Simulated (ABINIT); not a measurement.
# Soft modes of Na

Na (space group Pm3̄m, No. 221); a = 3.315 Å. Frequencies computed with LDA in ABINIT by linear response on a 4 × 4 × 4 mesh of wavevectors, at the computed lattice constants.

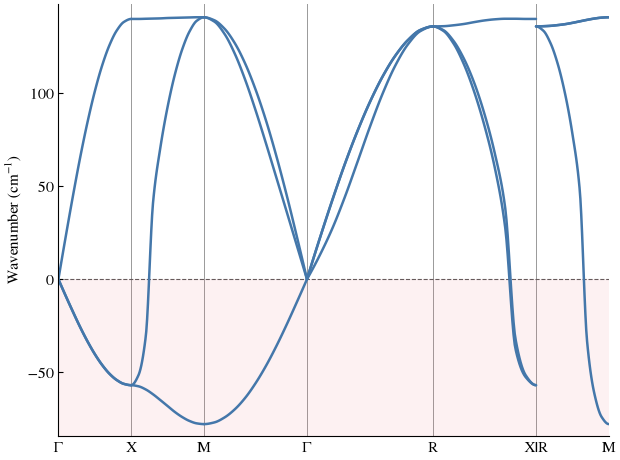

Imaginary frequencies are drawn below zero, as usual. Two branches dip below zero; the softest mode has 77.8i cm⁻¹, at M. A static lattice of this kind isn't a minimum of the energy with LDA: displacing the atoms along the softest mode lowers it. Vibrations at finite temperature, which this calculation leaves out, can still hold such a structure together.

This is not the usual form of Na, which has the space group Im3̄m.

Measured cost of this study's runs, whether or not they are used above (ABINIT, LDA, Na, 1 atom, k-mesh 12×12×12, cutoff 38 Ha), on shared hosts:

| run | q-mesh | hardware | wall time |
| --- | --- | --- | --- |
| single point | – | 4 MPI ranks of Arm Neoverse V1 | 15 s |
| phonons by linear response | 4×4×4 | 4 MPI ranks of Arm Neoverse V1 | 43 min |
| phonon dispersion | 4×4×4 | 1 thread of Arm Neoverse V1 | 0.51 s |

Each time is that of one step. Some steps read the files of earlier runs, which need not all be listed here.
